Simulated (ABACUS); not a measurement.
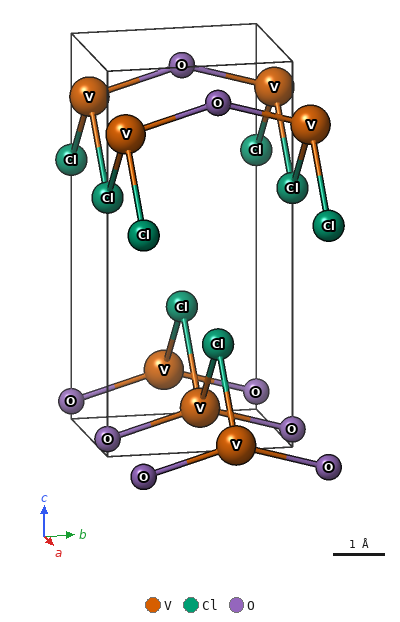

The input geometry (ball-and-stick view of the cell of the calculation, repeated 2 × 1 × 1, seen slightly off an axis). An atom can appear more than once, as a periodic image. Near neighbours in the periodic cell (some may lie outside the picture): V has 2 Cl at 2.36 Å and 4 O at 1.97 to 2.08 Å; Cl has 2 V at 2.36 Å; O has 4 V at 1.97 to 2.08 Å.

## Band-structure run, with input and output: VClO (part 1 of 2)

VClO (6 atoms in the cell), computed with Kohn-Sham DFT of a periodic cell, PBEsol, PseudoDojo NC SR 0.4.1 PBEsol standard, spin-polarised (ABACUS 3.10.1).

The structure derives from an entry of the Crystallography Open Database. It belongs to a series of runs on one base structure; here: bands on the converged density.

**The input**
```
INPUT_PARAMETERS
suffix              VClO
calculation         nscf
basis_type          pw
pseudo_dir          ./
symmetry            -1
dft_functional      pbesol
ecutwfc             84.0
pseudo_rcut         7
nspin               2
nbands              40
ks_solver           dav
smearing_method     fd
smearing_sigma      0.00367493
scf_thr             1e-08
scf_nmax            100
mixing_type         broyden
mixing_beta         0.4
init_chg            file
pw_diag_thr         1e-07
out_band            1
kpar                4
```

**File STRU**
```
ATOMIC_SPECIES
V 50.9415 V.upf
Cl 35.4500 Cl.upf
O 15.9990 O.upf

LATTICE_CONSTANT
6.2360962113

LATTICE_VECTORS
1.0000000000 0.0000000000 0.0000000000
0.0000000000 1.1454545455 0.0000000000
0.0000000000 0.0000000000 2.3969696970

ATOMIC_POSITIONS
Cartesian

V
0.0
2
0.5000000000 0.0000000000 2.1217975758 1 1 1 mag 2
0.0000000000 0.5727272727 0.2751721212 1 1 1 mag 2

Cl
0.0
2
0.0000000000 0.0000000000 1.6110033333 1 1 1 mag 0
0.5000000000 0.5727272727 0.7859663636 1 1 1 mag 0

O
0.0
2
0.0000000000 0.0000000000 0.1097812121 1 1 1 mag 0
0.5000000000 0.5727272727 2.2871884848 1 1 1 mag 0
```

**File KPT**
```
K_POINTS
16
Line
0.00000000 0.00000000 0.00000000 6 // G
0.50000000 0.00000000 0.00000000 6 // X
0.50000000 0.50000000 0.00000000 6 // S
0.00000000 0.50000000 0.00000000 6 // Y
0.00000000 0.00000000 0.00000000 6 // G
0.00000000 0.00000000 0.50000000 6 // Z
0.50000000 0.00000000 0.50000000 6 // U
0.50000000 0.50000000 0.50000000 6 // R
0.00000000 0.50000000 0.50000000 6 // T
0.00000000 0.00000000 0.50000000 1 // Z
0.00000000 0.50000000 0.00000000 6 // Y
0.00000000 0.50000000 0.50000000 1 // T
0.50000000 0.00000000 0.50000000 6 // U
0.50000000 0.00000000 0.00000000 1 // X
0.50000000 0.50000000 0.00000000 6 // S
0.50000000 0.50000000 0.50000000 1 // R
```

Launch command:
```bash
OMP_NUM_THREADS=1 mpirun -np 4 abacus > log
```

**The program's output**
```
ABACUS v3.10.1

               Atomic-orbital Based Ab-initio Computation at UStc

 ------------------------------------------------------------------------------------

 READING GENERAL INFORMATION
                           global_out_dir = OUT.VClO/
                           global_in_card = INPUT
                               pseudo_dir = ./
                              orbital_dir =
                                    DSIZE = 4
                                    GSIZE = 1

 READING UNITCELL INFORMATION
                                    ntype = 3
                  lattice constant (Bohr) = 6.2361
              lattice constant (Angstrom) = 3.3

 READING ATOM TYPE 1
                               atom label = V
                      L=0, number of zeta = 1
                      L=1, number of zeta = 1
                      L=2, number of zeta = 1
             number of atom for this type = 2
               magnetization of element 1 = 2

 READING ATOM TYPE 2
                               atom label = Cl
                      L=0, number of zeta = 1
                      L=1, number of zeta = 1
                      L=2, number of zeta = 1
             number of atom for this type = 2
               magnetization of element 2 = 0

 READING ATOM TYPE 3
                               atom label = O
                      L=0, number of zeta = 1
                      L=1, number of zeta = 1
                      L=2, number of zeta = 1
             number of atom for this type = 2
               magnetization of element 3 = 0

                        TOTAL ATOM NUMBER = 6
CARTESIAN COORDINATES ( UNIT =       6.236096211300 Bohr ).
    atom                   x                   y                   z     mag                  vx                  vy                  vz
tauc_V1            0.5000000000        0.0000000000        2.1217975758  2.0000        0.0000000000        0.0000000000        0.0000000000
tauc_V2            0.0000000000        0.5727272727        0.2751721212  2.0000        0.0000000000        0.0000000000        0.0000000000
tauc_Cl1            0.0000000000        0.0000000000        1.6110033333  0.0000        0.0000000000        0.0000000000        0.0000000000
tauc_Cl2            0.5000000000        0.5727272727        0.7859663636  0.0000        0.0000000000        0.0000000000        0.0000000000
tauc_O1            0.0000000000        0.0000000000        0.1097812121  0.0000        0.0000000000        0.0000000000        0.0000000000
tauc_O2            0.5000000000        0.5727272727        2.2871884848  0.0000        0.0000000000        0.0000000000        0.0000000000

                          Volume (Bohr^3) = 665.854
                             Volume (A^3) = 98.6692

 Lattice vectors: (Cartesian coordinate: in unit of a_0)
                   +1                  +0                  +0
                   +0            +1.14545                  +0
                   +0                  +0            +2.39697
 Reciprocal vectors: (Cartesian coordinate: in unit of 2 pi/a_0)
                   +1                  -0                  +0
                   -0           +0.873016                  -0
                   +0                  -0           +0.417193
 The esolver type has been set to : ksdft_pw

                PAO radial cut off (Bohr) = 7

 Read in pseudopotential file is V.upf
                     pseudopotential type = NC
          exchange-correlation functional = PBESOL
                 nonlocal core correction = 1
                        valence electrons = 13
                                     lmax = 2
                           number of zeta = 4
                     number of projectors = 6
                           L of projector = 0
                           L of projector = 0
                           L of projector = 1
                           L of projector = 1
                           L of projector = 2
                           L of projector = 2
                PAO radial cut off (Bohr) = 7

 Read in pseudopotential file is Cl.upf
                     pseudopotential type = NC
          exchange-correlation functional = PBESOL
                 nonlocal core correction = 1
                        valence electrons = 7
                                     lmax = 2
                           number of zeta = 2
                     number of projectors = 6
                           L of projector = 0
                           L of projector = 0
                           L of projector = 1
                           L of projector = 1
                           L of projector = 2
                           L of projector = 2
                PAO radial cut off (Bohr) = 7

 Read in pseudopotential file is O.upf
                     pseudopotential type = NC
          exchange-correlation functional = PBESOL
                 nonlocal core correction = 1
                        valence electrons = 6
                                     lmax = 2
                           number of zeta = 2
                     number of projectors = 5
                           L of projector = 0
                           L of projector = 0
                           L of projector = 1
                           L of projector = 1
                           L of projector = 2
     initial pseudo atomic orbital number = 36
 The readin total magnetization is 4

 SETUP THE ELECTRONS NUMBER
             electron number of element V = 13
       total electron number of element V = 26
            electron number of element Cl = 7
      total electron number of element Cl = 14
             electron number of element O = 6
       total electron number of element O = 12
            AUTOSET number of electrons:  = 52
                           occupied bands = 26
                                   NBANDS = 40
                                   NLOCAL = 54

%%%%%%%%%%%%%%%%%%%%%%%%%%%%%%%%%%%%%%%%%%%%%%%%%%%%%%%%%%%%%%%%%%%%%%%%%%%%%%%%%%%%%%%%%%%%%%%%%%%%%%%%%%
 Warning: the number of valence electrons in pseudopotential > 5 for V: [Ar] 3d3 4s2
 Pseudopotentials with additional electrons can yield (more) accurate outcomes, but may be less efficient.
 If you're confident that your chosen pseudopotential is appropriate, you can safely ignore this warning.
%%%%%%%%%%%%%%%%%%%%%%%%%%%%%%%%%%%%%%%%%%%%%%%%%%%%%%%%%%%%%%%%%%%%%%%%%%%%%%%%%%%%%%%%%%%%%%%%%%%%%%%%%%

 SETUP THE PLANE WAVE BASIS
 energy cutoff for charge/potential (unit:Ry) = 336
            fft grid for charge/potential = [ 40, 45, 90 ]
                        fft grid division = [ 1, 1, 1 ]
        big fft grid for charge/potential = [ 40, 45, 90 ]
                                     nbxx = 162000
                                     nrxx = 162000

 SETUP PLANE WAVES FOR CHARGE/POTENTIAL
                    number of plane waves = 69275
                         number of sticks = 1193

 PARALLEL PW FOR CHARGE/POTENTIAL
     PROC   COLUMNS(POT)             PW
        1           1193          69275
 --------------- sum -------------------
        1           1193          69275
                            number of |g| = 9498
                                  max |g| = 330.98
                                  min |g| = 0

----------- Double Check Mixing Parameters Begin ------------
mixing_type: broyden
mixing_beta: 0.4
mixing_gg0: 1
mixing_gg0_min: 0.1
mixing_beta_mag: 1.6
mixing_gg0_mag: 0
mixing_ndim: 8
----------- Double Check Mixing Parameters End ------------

 SETUP K-POINTS
                                    nspin = 2
                                   nkstot = 76
K-POINTS DIRECT COORDINATES
 KPOINTS    DIRECT_X    DIRECT_Y    DIRECT_Z  WEIGHT
       1  0.00000000  0.00000000  0.00000000  1.0000
       2  0.08333333  0.00000000  0.00000000  1.0000
       3  0.16666667  0.00000000  0.00000000  1.0000
       4  0.25000000  0.00000000  0.00000000  1.0000
       5  0.33333333  0.00000000  0.00000000  1.0000
       6  0.41666667  0.00000000  0.00000000  1.0000
       7  0.50000000  0.00000000  0.00000000  1.0000
       8  0.50000000  0.08333333  0.00000000  1.0000
       9  0.50000000  0.16666667  0.00000000  1.0000
      10  0.50000000  0.25000000  0.00000000  1.0000
      11  0.50000000  0.33333333  0.00000000  1.0000
      12  0.50000000  0.41666667  0.00000000  1.0000
      13  0.50000000  0.50000000  0.00000000  1.0000
      14  0.41666667  0.50000000  0.00000000  1.0000
      15  0.33333333  0.50000000  0.00000000  1.0000
      16  0.25000000  0.50000000  0.00000000  1.0000
      17  0.16666667  0.50000000  0.00000000  1.0000
      18  0.08333333  0.50000000  0.00000000  1.0000
      19  0.00000000  0.50000000  0.00000000  1.0000
      20  0.00000000  0.41666667  0.00000000  1.0000
      21  0.00000000  0.33333333  0.00000000  1.0000
      22  0.00000000  0.25000000  0.00000000  1.0000
      23  0.00000000  0.16666667  0.00000000  1.0000
      24  0.00000000  0.08333333  0.00000000  1.0000
      25  0.00000000  0.00000000  0.00000000  1.0000
      26  0.00000000  0.00000000  0.08333333  1.0000
      27  0.00000000  0.00000000  0.16666667  1.0000
      28  0.00000000  0.00000000  0.25000000  1.0000
      29  0.00000000  0.00000000  0.33333333  1.0000
      30  0.00000000  0.00000000  0.41666667  1.0000
[... 46 further k points ...]

           k-point number in this process = 19
       minimum distributed K point number = 19
                             nks(nspin=2) = 38
                          nkstot(nspin=2) = 152

[... K-POINTS CARTESIAN COORDINATES: 38 rows ...]

[... K-POINTS DIRECT COORDINATES: 38 rows ...]

 SETUP PLANE WAVES FOR WAVE FUNCTIONS
     energy cutoff for wavefunc (unit:Ry) = 84
              fft grid for wave functions = [ 40, 45, 90 ]
                    number of plane waves = 10719
                         number of sticks = 341

 PARALLEL PW FOR WAVE FUNCTIONS
     PROC   COLUMNS(POT)             PW
        1            341          10719
 --------------- sum -------------------
        1            341          10719

 SETUP NONLOCAL PSEUDOPOTENTIALS IN PLANE WAVE BASIS
 V non-local projectors:
 projector 1 L=0
 projector 2 L=0
 projector 3 L=1
 projector 4 L=1
 projector 5 L=2
 projector 6 L=2
 Cl non-local projectors:
 projector 1 L=0
 projector 2 L=0
 projector 3 L=1
 projector 4 L=1
 projector 5 L=2
 projector 6 L=2
 O non-local projectors:
 projector 1 L=0
 projector 2 L=0
 projector 3 L=1
 projector 4 L=1
 projector 5 L=2
      TOTAL NUMBER OF NONLOCAL PROJECTORS = 98

 Init Non-Local PseudoPotential table :
 Init Non-Local-Pseudopotential done.

                                     npwx = 8692

 Make real space PAO into reciprocal space.
       max mesh points in Pseudopotential = 701
     dq(describe PAO in reciprocal space) = 0.01
                                    max q = 1104

 number of pseudo atomic orbitals for V is 4
WARNING: norm of atomic wavefunction # 3 of atomic type V is 0.999808, renormalized
WARNING: norm of atomic wavefunction # 4 of atomic type V is 0.993258, renormalized

 number of pseudo atomic orbitals for Cl is 2
WARNING: norm of atomic wavefunction # 2 of atomic type Cl is 0.999908, renormalized

 number of pseudo atomic orbitals for O is 2
WARNING: norm of atomic wavefunction # 2 of atomic type O is 0.999978, renormalized

 -------------------------------------------
 NONSELF-CONSISTENT
 -------------------------------------------
                                 init_chg = file
 try to read charge from file
 Read in the charge density: OUT.VClO//VClO-CHARGE-DENSITY.restart

 PW ALGORITHM --------------- ION=   1  ELEC=   1--------------------------------
```
